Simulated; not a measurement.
## The vacancy V_Al in Al2O3 (R-3c) at charge +1

Wanted: the geometry of V_Al at charge +1 in Al2O3 (R-3c), and the states that it brings. We take a cell of 80 host atoms with 1 Al taken out.

Program: an electronic-structure code. Level of theory: plane-wave PAW DFT, PBEsol; relaxation and single points of a defect supercell at fixed charge in a uniform background. Results are calculated unless marked as measured.

## Step 1: The structure

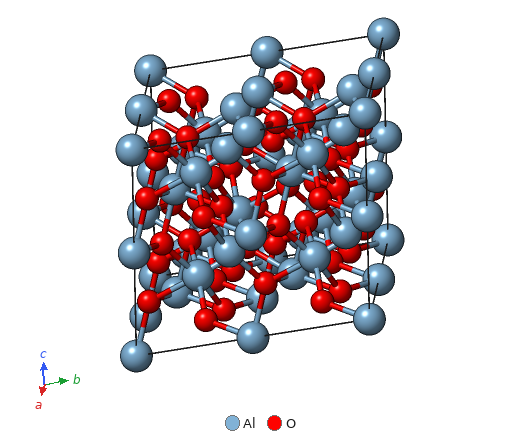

Start, viewed slightly off an axis; aluminium light blue, oxygen red. Bonds to atoms that aren't drawn are left out. Some periodic images of atoms are drawn too.

The cell holds 79 atoms: 31 Al and 48 O. Its edges and angles: a = 10.280 Å, b = 10.280 Å, c = 10.280 Å, α = 55.3°, β = 55.3°, γ = 55.3°. It derives from Al2O3 (space group R-3c). Nearest the centre at fractional (0.426, 0.426, 0.426): O25 at 1.86 Å, O19 at 1.86 Å, O48 at 1.86 Å, O17 at 1.97 Å, O24 at 1.97 Å, O46 at 1.97 Å, Al1 at 2.66 Å, Al32 at 2.80 Å. The cell carries charge +1.

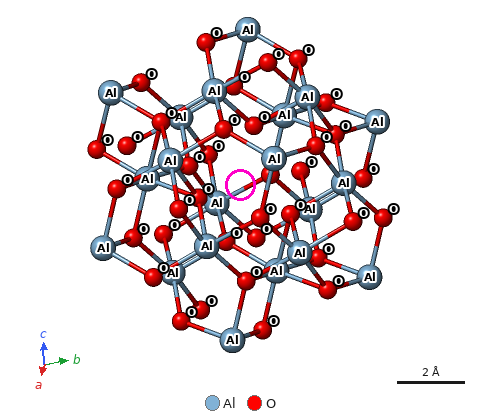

The atoms within 5 Å of the centre. A ring marks the centre wherever it is empty.

Structure file:

```xyz
79
Lattice="4.7739 2.7562 8.6765 -4.7739 2.7562 8.6765 0.0000 -5.5124 8.6765" Properties=species:S:1:pos:R:3 pbc="T T T"
Al    0.0000    0.0000    8.4326
Al    0.0000    0.0000    1.9252
Al    0.0000    0.0000    4.5822
O     0.9268   -1.3781    5.4228
O     1.6569    0.1136    7.5920
O    -1.6569   -0.1136    5.4228
O     0.7301    1.4917    5.4228
O    -0.7301   -1.4917    7.5920
O    -0.9268    1.3781    7.5920
Al    0.0000   -2.7562   12.7708
Al    0.0000   -2.7562   15.4279
Al    0.0000   -2.7562    6.2634
Al    0.0000   -2.7562    8.9205
O     0.9268   -4.1343    9.7611
O     1.6569   -2.6426   11.9302
O    -1.6569   -2.8698    9.7611
O     0.7301   -1.2645    9.7611
O    -0.7301   -4.2479   11.9302
O    -0.9268   -1.3781   11.9302
Al   -2.3869    1.3781   12.7708
Al   -2.3869    1.3781   15.4279
Al   -2.3869    1.3781    6.2634
Al   -2.3869    1.3781    8.9205
O    -1.4601    0.0000    9.7611
O    -0.7301    1.4917   11.9302
O    -4.0438    1.2645    9.7611
O    -1.6569    2.8698    9.7611
O    -3.1170   -0.1136   11.9302
O    -3.3137    2.7562   11.9302
Al   -2.3869   -1.3781   17.1091
Al   -2.3869   -1.3781   19.7662
Al   -2.3869   -1.3781   10.6017
Al   -2.3869   -1.3781   13.2588
O    -1.4601   -2.7562   14.0994
O    -0.7301   -1.2645   16.2685
O    -4.0438   -1.4917   14.0994
O    -1.6569    0.1136   14.0994
O    -3.1170   -2.8698   16.2685
O    -3.3137    0.0000   16.2685
Al    2.3869    1.3781   12.7708
Al    2.3869    1.3781   15.4279
Al    2.3869    1.3781    6.2634
Al    2.3869    1.3781    8.9205
O     3.3137    0.0000    9.7611
O     4.0438    1.4917   11.9302
O     0.7301    1.2645    9.7611
O     3.1170    2.8698    9.7611
O     1.6569   -0.1136   11.9302
O     1.4601    2.7562   11.9302
Al    2.3869   -1.3781   17.1091
Al    2.3869   -1.3781   19.7662
Al    2.3869   -1.3781   10.6017
Al    2.3869   -1.3781   13.2588
O     3.3137   -2.7562   14.0994
O     4.0438   -1.2645   16.2685
O     0.7301   -1.4917   14.0994
O     3.1170    0.1136   14.0994
O     1.6569   -2.8698   16.2685
O     1.4601    0.0000   16.2685
Al    0.0000    2.7562   17.1091
Al    0.0000    2.7562   19.7662
Al    0.0000    2.7562   10.6017
Al    0.0000    2.7562   13.2588
O     0.9268    1.3781   14.0994
O     1.6569    2.8698   16.2685
O    -1.6569    2.6426   14.0994
O     0.7301    4.2479   14.0994
O    -0.7301    1.2645   16.2685
O    -0.9268    4.1343   16.2685
Al    0.0000    0.0000   21.4474
Al    0.0000    0.0000   24.1045
Al    0.0000    0.0000   14.9400
Al    0.0000    0.0000   17.5970
O     0.9268   -1.3781   18.4376
O     1.6569    0.1136   20.6068
O    -1.6569   -0.1136   18.4376
O     0.7301    1.4917   18.4376
O    -0.7301   -1.4917   20.6068
O    -0.9268    1.3781   20.6068
```

Known beforehand: the electronic dielectric constant, (3.30, 3.30, 3.26), and the static one, (9.72, 9.72, 11.81), from a response run on this crystal (DFPT, PBEsol) at that run's own cell.

The cell's shortest repeat is 9.5 Å.

The run is spin-polarised, with the moment locked to 2 μB.

## Step 2: Geometry, PBEsol

Random displacements of about 0.05 Å break the site symmetry at the start, so that the relaxation can reach a distorted minimum if there is one. Forces are taken at one point at (¼, ¼, ¼). The cell holds 1 electron fewer than the neutral one, with a uniform background that keeps it neutral on the whole. The moment is locked at 2 μB to get this spin state; other moments, where tried, are runs of their own.

File qp1_M2.relax/input.yaml:

```yaml
crystal:
  lattice:
    - [2.38693371, 1.37809682, 4.33826903]
    - [-2.38693371, 1.37809682, 4.33826903]
    - [0.0, -2.75619364, 4.33826903]
  atoms:
    - { symbol: Al, position: [0.64792089, 0.64792089, 0.64792089] }
    - { symbol: Al, position: [0.85207911, 0.85207911, 0.85207911] }
    - { symbol: Al, position: [0.14792089, 0.14792089, 0.14792089] }
    - { symbol: Al, position: [0.35207911, 0.35207911, 0.35207911] }
    - { symbol: O, position: [0.44414023, 0.05585977, 0.75] }
    - { symbol: O, position: [0.94414023, 0.25, 0.55585977] }
    - { symbol: O, position: [0.05585977, 0.75, 0.44414023] }
    - { symbol: O, position: [0.75, 0.44414023, 0.05585977] }
    - { symbol: O, position: [0.25, 0.55585977, 0.94414023] }
    - { symbol: O, position: [0.55585977, 0.94414023, 0.25] }
  supercell: [2, 2, 2]
  defects: [{ vacancy: 1 }]
total_charge: 1
basis:
  ecutwfc: 420
  xc_grid: 2
hamiltonian:
  xc: pbesol
kpoints:
  mp_grid: { grid: [1, 1, 1], shift: [0.25, 0.25, 0.25] }
magnetization:
  spin_polarized: true
  initial_magnetization: 2
  spin_locking: { lock_magnetization: hard }
scf:
  occupations: { method: fixed }
  max_iter: 60
output:
  forces: true
  charged_corrections: { epsilon: [3.3, 3.3, 3.26], static_epsilon: [9.72, 9.72, 11.81] }
relax:
  f_tol: 0.02
  max_steps: 80
  random_displacement: { amplitude: 0.05, seed: 9093 }
checkpoint:
  write: "../qp1_M2.relax.run"
  compress: false
  write_wavefunctions: true
  write_every: 100000
```

On the command line:

```console
dft run input.yaml --threads 8 --pin off --max-ram 22609MiB --backend cpu --events-out ev --progress --plain --runs-dir out
```

Numbers of over 12 decimals in the logs are rounded to 6 here.

The log of the run:

```text
[... repeated set-up lines and file paths are left out, and long positions are rounded to six places ...]
Engine: dft, aarch64-unknown-linux-gnu
Pseudopotentials: kind: paw
Pseudopotential: Al, paw, valence charge 3, recommended cutoff 420 eV (normal), Al.paw
Pseudopotential: O, paw, valence charge 6, recommended cutoff 420 eV (normal), O.paw
Functional definition: PBEsol
  exchange = pbesol_x
  correlation = pbesol_c
Crystal: 79 atoms, lattice volume = 684.980 Å³
Basis set: ecut = 420 eV, 13367 PW (Γ), exchange–correlation on 144×144×144 points (8 copies of the dense FFT grid, shifted against one another)
Bands: 270, of which v1, the nominal top of the filled ones, is band 190 counted from 1 (189 counted from 0)
Symmetry: 1 space group operations
k-points: 1
Non-local potential: Al, projectors of the file, l = 0: 2, l = 1: 2, l = 2: 1
Non-local potential: O, projectors of the file, l = 0: 2, l = 1: 2, l = 2: 1
PAW form: soft (Blöchl's): semilocal exchange-correlation on the pseudo side does not see the compensation charge
PAW frozen core: Al, regenerated for the run's functional, and the local potential with it (the file was generated under x = pbe(κ = 0.804, μ = 0.219515), c = pbe(β = 0.066725))
PAW frozen core: O, regenerated for the run's functional, and the local potential with it (the file was generated under x = pbe(κ = 0.804, μ = 0.219515), c = pbe(β = 0.066725))
PAW one-centre angular grid: Al, 110 points (default); XC on 64 Gauss nodes
PAW one-centre angular grid: O, 110 points (default); XC on 64 Gauss nodes
Initial density: superposition of atomic densities (chi_scale 0.1, normalization cell, long waves kept (reshape's long-wave potential 0.24 eV rms))
Starting moments: Σ|m| = 2 μB on 79 of 79 sites
Initial wavefunctions: pseudopotential atomic-orbital guess
Functional: x = pbesol(κ = 0.804, μ = 0.123457), c = pbesol(β = 0.046)
SCF iter   1: F=—  HF=-43326.441247 eV  |F-HF|=—  |Δ(HF+E_count)|=         —  Δρ=6.50e-2 (↑6.10e-2 ↓6.50e-2)  dr2=1.03e2  dr2_m=9.91e-1  M=2.000 μB ∫|m|=2.032 μB  β_m=0.30  ethr=3.10e-3  ⟨swp⟩=5.0  Hψ=1636  notcnv=0  defer=154
preconditioner: auto → Resta (q_TF=auto, 2.473 Å⁻¹)  ε∞=3.4  [insulator: Δε(μ)=0.019 eV  Ē_g=17.986 eV  n_scr=174 (ndim 8)  ℏωp=27.7 eV  f_vac=0.000  ε∞_Penn≈3.4]
spin=Collinear: Resta preconditioning applied to the charge; magnetization (m = ρ↑ − ρ↓) channel mixes plain (no charge-response kernel on spin).
SCF iter   2: F=—  HF=-43306.637281 eV  |F-HF|=—  |Δ(HF+E_count)|=    1.98e1  Δρ=4.35e-2 (↑3.77e-2 ↓4.35e-2)  dr2=4.87e1  dr2_m=8.03e-1  M=2.000 μB ∫|m|=2.040 μB  β_m=0.38  ethr=3.10e-3  ⟨swp⟩=3.0  Hψ=921  notcnv=0  defer=156
SCF iter   3: F=—  HF=-43303.456427 eV  |F-HF|=—  |Δ(HF+E_count)|=    3.18e0  Δρ=4.07e-2 (↑3.08e-2 ↓4.07e-2)  dr2=3.78e1  dr2_m=6.53e-1  M=2.000 μB ∫|m|=2.086 μB  β_m=0.34  ethr=3.10e-3  ⟨swp⟩=3.0  Hψ=947  notcnv=0  defer=155
SCF iter   4: F=—  HF=-43300.576936 eV  |F-HF|=—  |Δ(HF+E_count)|=    2.88e0  Δρ=2.74e-2 (↑2.62e-2 ↓2.74e-2)  dr2=1.86e1  dr2_m=2.37e-1  M=2.000 μB ∫|m|=2.105 μB  β_m=0.36  ethr=3.10e-3  ⟨swp⟩=2.5  Hψ=772  notcnv=0  defer=155
SCF iter   5: F=—  HF=-43299.141641 eV  |F-HF|=—  |Δ(HF+E_count)|=    1.44e0  Δρ=2.10e-2 (↑1.55e-2 ↓2.10e-2)  dr2=8.45e0  dr2_m=3.01e-1  M=2.000 μB ∫|m|=2.425 μB  β_m=0.47  ethr=3.10e-3  ⟨swp⟩=2.0  Hψ=559  notcnv=0  defer=156
SCF iter   6: F=—  HF=-43299.616086 eV  |F-HF|=—  |Δ(HF+E_count)|=   4.74e-1  Δρ=3.59e-2 (↑1.90e-2 ↓3.59e-2)  dr2=1.95e1  dr2_m=1.37e0  M=2.000 μB ∫|m|=2.205 μB  β_m=0.29  ethr=2.22e-3  ⟨swp⟩=3.0  Hψ=686  notcnv=0  defer=155  recentre
SCF iter   7: F=—  HF=-43298.224273 eV  |F-HF|=—  |Δ(HF+E_count)|=    1.39e0  Δρ=1.27e-2 (↑1.26e-2 ↓1.27e-2)  dr2=2.19e0  dr2_m=5.10e-1  M=2.000 μB ∫|m|=3.189 μB  β_m=0.40  ethr=2.22e-3  ⟨swp⟩=2.0  Hψ=566  notcnv=0  defer=155
SCF iter   8: F=—  HF=-43298.204753 eV  |F-HF|=—  |Δ(HF+E_count)|=   1.95e-2  Δρ=1.02e-2 (↑7.09e-3 ↓1.02e-2)  dr2=8.93e-1  dr2_m=2.97e-1  M=2.000 μB ∫|m|=3.264 μB  β_m=0.64  ethr=5.77e-4  ⟨swp⟩=2.0  Hψ=476  notcnv=0  defer=156
SCF iter   9: F=—  HF=-43298.619949 eV  |F-HF|=—  |Δ(HF+E_count)|=   4.15e-1  Δρ=1.99e-2 (↑7.60e-3 ↓1.99e-2)  dr2=5.16e0  dr2_m=5.82e-1  M=2.000 μB ∫|m|=3.420 μB  β_m=0.46  ethr=2.35e-4  ⟨swp⟩=3.0  Hψ=685  notcnv=0  defer=156  recentre
SCF iter  10: F=—  HF=-43298.330144 eV  |F-HF|=—  |Δ(HF+E_count)|=   2.90e-1  Δρ=7.88e-3 (↑6.00e-3 ↓7.88e-3)  dr2=7.44e-1  dr2_m=1.68e-1  M=2.000 μB ∫|m|=3.531 μB  β_m=0.44  ethr=2.35e-4  ⟨swp⟩=2.5  Hψ=788  notcnv=0  defer=156
SCF iter  11: F=—  HF=-43298.327698 eV  |F-HF|=—  |Δ(HF+E_count)|=   2.45e-3  Δρ=8.64e-3 (↑4.53e-3 ↓8.64e-3)  dr2=9.21e-1  dr2_m=1.01e-1  M=2.000 μB ∫|m|=3.583 μB  β_m=0.36  ethr=1.96e-4  ⟨swp⟩=2.0  Hψ=477  notcnv=0  defer=156
SCF iter  12: F=—  HF=-43298.325795 eV  |F-HF|=—  |Δ(HF+E_count)|=   1.90e-3  Δρ=1.32e-2 (↑2.13e-3 ↓1.32e-2)  dr2=1.25e0  dr2_m=3.17e-1  M=2.000 μB ∫|m|=3.555 μB  β_m=0.32  ethr=1.96e-4  ⟨swp⟩=2.0  Hψ=393  notcnv=0  defer=156
SCF iter  13: F=—  HF=-43298.317308 eV  |F-HF|=—  |Δ(HF+E_count)|=   8.49e-3  Δρ=1.18e-2 (↑1.43e-3 ↓1.18e-2)  dr2=9.94e-1  dr2_m=2.49e-1  M=2.000 μB ∫|m|=3.559 μB  β_m=0.53  ethr=1.96e-4  ⟨swp⟩=1.5  Hψ=389  notcnv=0  defer=153
SCF iter  14: F=—  HF=-43298.345989 eV  |F-HF|=—  |Δ(HF+E_count)|=   2.87e-2  Δρ=1.02e-2 (↑2.02e-3 ↓1.02e-2)  dr2=1.15e0  dr2_m=1.34e-1  M=2.000 μB ∫|m|=3.576 μB  β_m=0.36  ethr=1.96e-4  ⟨swp⟩=2.0  Hψ=398  notcnv=0  defer=155
SCF iter  15: F=—  HF=-43298.312094 eV  |F-HF|=—  |Δ(HF+E_count)|=   3.39e-2  Δρ=3.28e-3 (↑1.19e-3 ↓3.28e-3)  dr2=8.63e-2  dr2_m=1.60e-2  M=2.000 μB ∫|m|=3.542 μB  β_m=0.51  ethr=1.96e-4  ⟨swp⟩=1.5  Hψ=390  notcnv=0  defer=154
SCF iter  16: F=—  HF=-43298.315194 eV  |F-HF|=—  |Δ(HF+E_count)|=   3.10e-3  Δρ=6.67e-3 (↑7.34e-4 ↓6.67e-3)  dr2=3.23e-1  dr2_m=7.34e-2  M=2.000 μB ∫|m|=3.548 μB  β_m=0.57  ethr=2.27e-5  ⟨swp⟩=2.0  Hψ=477  notcnv=0  defer=155  recentre
SCF iter  17: F=—  HF=-43298.318879 eV  |F-HF|=—  |Δ(HF+E_count)|=   3.68e-3  Δρ=6.41e-3 (↑9.64e-4 ↓6.41e-3)  dr2=3.30e-1  dr2_m=6.45e-2  M=2.000 μB ∫|m|=3.573 μB  β_m=0.33  ethr=2.27e-5  ⟨swp⟩=2.0  Hψ=421  notcnv=0  defer=156
SCF iter  18: F=—  HF=-43298.311558 eV  |F-HF|=—  |Δ(HF+E_count)|=   7.32e-3  Δρ=2.31e-3 (↑3.73e-4 ↓2.31e-3)  dr2=3.10e-2  dr2_m=8.60e-3  M=2.000 μB ∫|m|=3.547 μB  β_m=0.33  ethr=2.27e-5  ⟨swp⟩=2.0  Hψ=397  notcnv=0  defer=156
SCF iter  19: F=—  HF=-43298.310904 eV  |F-HF|=—  |Δ(HF+E_count)|=   6.54e-4  Δρ=1.63e-3 (↑2.27e-4 ↓1.63e-3)  dr2=1.60e-2  dr2_m=4.52e-3  M=2.000 μB ∫|m|=3.539 μB  β_m=0.51  ethr=8.15e-6  ⟨swp⟩=2.0  Hψ=411  notcnv=0  defer=155
[...]
relax step   9: F+E_penalty+E_count = -43301.01933226 eV  Δ(F+E_penalty+E_count) = -6.624e-8 eV  max|allowed force component| = 1.643e-2 eV/Å  Δτ_max = 0.0000 Å  (6 SCF iters, accepted)
SCF iter   1: F=—  HF=-43301.019084 eV  |F-HF|=—  |Δ(HF+E_count)|=         —  Δρ=4.19e-4 (↑1.75e-4 ↓4.19e-4)  dr2=1.84e-3  dr2_m=3.08e-4  M=2.000 μB ∫|m|=3.767 μB  β_m=0.30  ethr=9.83e-6  ⟨swp⟩=4.0  Hψ=676  notcnv=0  defer=156
SCF iter   2: F=—  HF=-43301.020034 eV  |F-HF|=—  |Δ(HF+E_count)|=   9.50e-4  Δρ=2.55e-3 (↑1.33e-4 ↓2.55e-3)  dr2=6.07e-2  dr2_m=9.63e-3  M=2.000 μB ∫|m|=3.765 μB  β_m=0.30  ethr=4.86e-7  ⟨swp⟩=2.0  Hψ=566  notcnv=0  defer=152
SCF iter   3: F=—  HF=-43301.019049 eV  |F-HF|=—  |Δ(HF+E_count)|=   9.85e-4  Δρ=3.16e-4 (↑7.08e-5 ↓3.16e-4)  dr2=9.07e-4  dr2_m=1.59e-4  M=2.000 μB ∫|m|=3.764 μB  β_m=0.28  ethr=4.86e-7  ⟨swp⟩=2.0  Hψ=598  notcnv=0  defer=152
SCF iter   4: F=—  HF=-43301.019031 eV  |F-HF|=—  |Δ(HF+E_count)|=   1.76e-5  Δρ=6.50e-5 (↑5.96e-5 ↓6.50e-5)  dr2=5.33e-5  dr2_m=1.30e-5  M=2.000 μB ∫|m|=3.765 μB  β_m=0.30  ethr=2.39e-7  ⟨swp⟩=1.0  Hψ=388  notcnv=0  defer=152
SCF iter   5: F=—  HF=-43301.019527 eV  |F-HF|=—  |Δ(HF+E_count)|=   4.96e-4  Δρ=4.39e-5 (↑1.75e-5 ↓4.39e-5)  dr2=2.01e-5  dr2_m=3.20e-6  M=2.000 μB ∫|m|=3.765 μB  β_m=0.26  ethr=1.40e-8  ⟨swp⟩=2.0  Hψ=640  notcnv=0  defer=152
SCF iter   6: F=—  HF=-43301.019526 eV  |F-HF|=—  |Δ(HF+E_count)|=   8.02e-7  Δρ=1.20e-5 (↑8.81e-6 ↓1.20e-5)  dr2=1.59e-6  dr2_m=1.61e-7  M=2.000 μB ∫|m|=3.765 μB  β_m=0.29  ethr=5.29e-9  ⟨swp⟩=1.5  Hψ=389  notcnv=0  defer=152
SCF iter   7: F=—  HF=-43301.019526 eV  |F-HF|=—  |Δ(HF+E_count)|=   1.39e-7  Δρ=6.25e-6 (↑4.96e-6 ↓6.25e-6)  dr2=3.83e-7  dr2_m=6.21e-8  M=2.000 μB ∫|m|=3.765 μB  β_m=0.35  ethr=4.19e-10  ⟨swp⟩=2.0  Hψ=691  notcnv=0  defer=152
SCF iter   8: F=—  HF=-43301.019526 eV  |F-HF|=—  |Δ(HF+E_count)|=   1.55e-8  Δρ=3.41e-6 (↑2.62e-6 ↓3.41e-6)  dr2=1.66e-7  dr2_m=2.09e-8  M=2.000 μB ∫|m|=3.765 μB  β_m=0.36  ethr=2.63e-11  ⟨swp⟩=3.0  Hψ=1295  notcnv=0
iter 9 did not close the SCF: its close was put off for a magnetic moment that had not settled (scf_convergence_deferred on its scf_iter line)
SCF iter   9: F=-43301.019526 eV  HF=-43301.019526 eV  |F-HF|=5.18e-8  |Δ(HF+E_count)|=   2.98e-9  Δρ=2.34e-6 (↑1.47e-6 ↓2.34e-6)  dr2=7.04e-8  dr2_m=9.49e-9  M=2.000 μB ∫|m|=3.765 μB  β_m=0.31  ethr=2.63e-11  ⟨swp⟩=3.0  Hψ=1182  notcnv=0
SCF iter  10: F=-43301.019526 eV  HF=-43301.019526 eV  |F-HF|=7.20e-10  |Δ(HF+E_count)|=   3.31e-9  Δρ=5.94e-7 (↑5.94e-7 ↓5.91e-7)  dr2=3.49e-9  dr2_m=9.00e-10  M=2.000 μB ∫|m|=3.765 μB  ethr=1.85e-11  ⟨swp⟩=2.0  Hψ=1151  notcnv=0
SCF 10 converged in 10 iterations: F = -43301.019526 eV  dr2 = 3.49e-9
relax step  10: F+E_penalty+E_count = -43301.01952623 eV  Δ(F+E_penalty+E_count) = -1.940e-4 eV  max|allowed force component| = 9.700e-3 eV/Å  Δτ_max = 0.0017 Å  (10 SCF iters, accepted)
NSCF: frozen V_eff on 1 k-points
the band table was solved once a step of the walk had ended and its energy, with any forces and stress, was formed, with the checks that follow a solve (2838 applications of the Hamiltonian). They found nothing against the state; [...]
SCF converged after 10 iterations
Stability checked in part: among states of this total moment the steps that led to this state did not find it unstable. No probe was made; neither looks for a lower state of another moment (fixed_total_moment; see scf.lower_state_search)
Magnetization: 2.0000 μB (191.0000 up, 189.0000 down)
Absolute magnetization: 3.7813 μB (∫|ρ↑−ρ↓|, with the PAW one-centre terms)
Spin contamination: 0.9811 ħ² per cell (⟨S²⟩ above its minimum at these occupations)
Per-site moments (μB) at R_I (Å): [(-0.000320586, 0.779126), (-0.000169678, 0.768057), (9.585977889119883e-7, 0.765250), [... 76 left out ...]
Free energy (F): -43301.019526 eV
Harris-Foulkes:  -43301.019526 eV  (|F-HF|=7.20e-10)
Internal energy: -43301.019526 eV  (E = F + TS)
E sigma→0 (E₀):  -43301.019526 eV
Fermi energy:    7.356513 (↑ 7.141972, ↓ 7.376068) eV
--- Per-component energies (eV) ---
  E_band       = 329.153515
  E_kinetic    = 9364.487874
  E_local      = -16071.273492  (includes V_loc(G=0)·N_el)
  E_nonlocal   = 2604.998376
  E_hartree    = 5885.911498
  E_xc         = -4787.415782
  E_vxc        = -5485.202407  (∫ρ·V_xc dr)
  E_paw        = -21435.344425  (= ΣΔE_a)
  E_vpaw       = -1855.800180  (= ΣTr[D̂ρ^β])
  E_aug_tail   = 0.120518  (compensation charges beyond the density's cutoff)
  E_ewald      = -18864.791223
  E_core_change = 2.287129  (= ΣΔE_core)
  E_smearing   = -0.000000  (= −TS)
  E_closure    = -0.000000  (closes the sum)
  E_deformation_potential = 18.217051  (in the stress; not in F)
  Σ components = -43301.019526   (vs F -43301.019526, Δ=0.00e0)
--- Forces (eV/Å), atoms counted from 1 ---
  atom   1  Al     0.00341258    -0.00765477    -0.00970051
  atom   2  Al     0.00032670    -0.00018805    -0.00118544
  [... 14 atoms left out ...]
  atom  17  O      0.00262526     0.00354479     0.00106990
  [... 1 atom left out ...]
  atom  19  O     -0.00368193     0.00667640    -0.00493169
  [... 4 atoms left out ...]
  atom  24  O      0.00244682     0.00184951     0.00155422
  atom  25  O      0.00188133     0.00286851    -0.00141525
  [... 6 atoms left out ...]
  atom  32  Al    -0.00195930    -0.00025403    -0.00002459
  [... 13 atoms left out ...]
  atom  46  O      0.00518672     0.00173472    -0.00358598
  [... 1 atom left out ...]
  atom  48  O     -0.00393884    -0.00263977    -0.00554780
  [... 3 atoms left out ...]
  atom  52  Al     0.00160484    -0.00168364     0.00199328
  [... 9 atoms left out ...]
  atom  62  Al    -0.00425050     0.00348260     0.00053421
  [... 17 atoms left out ...]
  max |Σ_I F_I| component: 1.53e-5 eV/Å
--- Charged-cell corrections in eV (Makov–Payne, q = +1.000 e, ε = [9.720, 9.720, 11.810]) ---
  F (periodic)     = -43301.019526  (uncorrected; the corrections below are reported, never added to it)
  E_corr1          = +0.227441  (monopole, q²α_M/2ε̄L, of the cell on which ε is isotropic)
  F Makov-Payne    = -43300.792085  (F + E_corr1; no measured alignment; for a localised charge, not one spread in a band: unchecked)
  no potential alignment in this run, which stands beside a crystal: run the host's input off dft write-host-input, and read the two finished runs by dft place-levels (neither reads a slab, a wire or a sheet, whose cell leaves a vacuum)
--- Band table (eV) ---
  k-point 0 ↑: bands = ["-11.8604", "-11.3490", "-10.9596", "-10.9128", [... 262 left out ...] "20.2892", "20.3198", "20.4146", "20.4301"]
  k-point 0 ↓: bands = ["-11.8272", "-11.3072", "-10.9494", "-10.8568", [... 262 left out ...] "20.3119", "20.3463", "20.4280", "20.4457"]
--- Relaxed structure (10 steps of the walk, 8 accepted, 0 SCFs on fresh bases) ---
  F+E_penalty+E_count = -43301.01952623 eV   max|allowed force component| = 9.700e-3 eV/Å
  atoms:
    - { symbol: Al, position: [0.326199, 0.327627, 0.324281] }
    - { symbol: Al, position: [0.073694, 0.074020, 0.074870] }
    [... 14 atoms left out ...]
    - { symbol: O, position: [0.372080, 0.202215, 0.531388] }
    [... 1 atom left out ...]
    - { symbol: O, position: [0.262297, 0.474738, 0.641172] }
    [... 4 atoms left out ...]
    - { symbol: O, position: [0.210870, 0.527175, 0.371937] }
    - { symbol: O, position: [0.475949, 0.642792, 0.259753] }
    [... 6 atoms left out ...]
    - { symbol: Al, position: [0.084347, 0.571270, 0.567309] }
    [... 13 atoms left out ...]
    - { symbol: O, position: [0.528658, 0.372587, 0.206225] }
    [... 1 atom left out ...]
    - { symbol: O, position: [0.640397, 0.261180, 0.476443] }
    [... 3 atoms left out ...]
    - { symbol: Al, position: [0.570884, 0.080088, 0.573117] }
    [... 9 atoms left out ...]
    - { symbol: Al, position: [0.571406, 0.567883, 0.082777] }
    [... 17 atoms left out ...]
```

It took 2.2 min on 8 threads of Arm Neoverse V2, shared host; peak memory 2.3 GiB.

(Part 1 of 2 ends here.)

[Logs are printed without paths, hosts, clocks, repeated set-up lines and the standing remarks that a program may print on its own settings, such as how far it seeks lower states.]

[Hosts, paths, dates, database ids (printed as entryN), source tags and the programs' standing remarks are cut or masked in the printed files.]

[A defect's name tells the site on which it was built; relaxed atoms can leave that site.]

[For some hosts the program warned that the k-mesh of the response run may be too coarse for force constants and the static dielectric constant; such warnings are not shown here.]
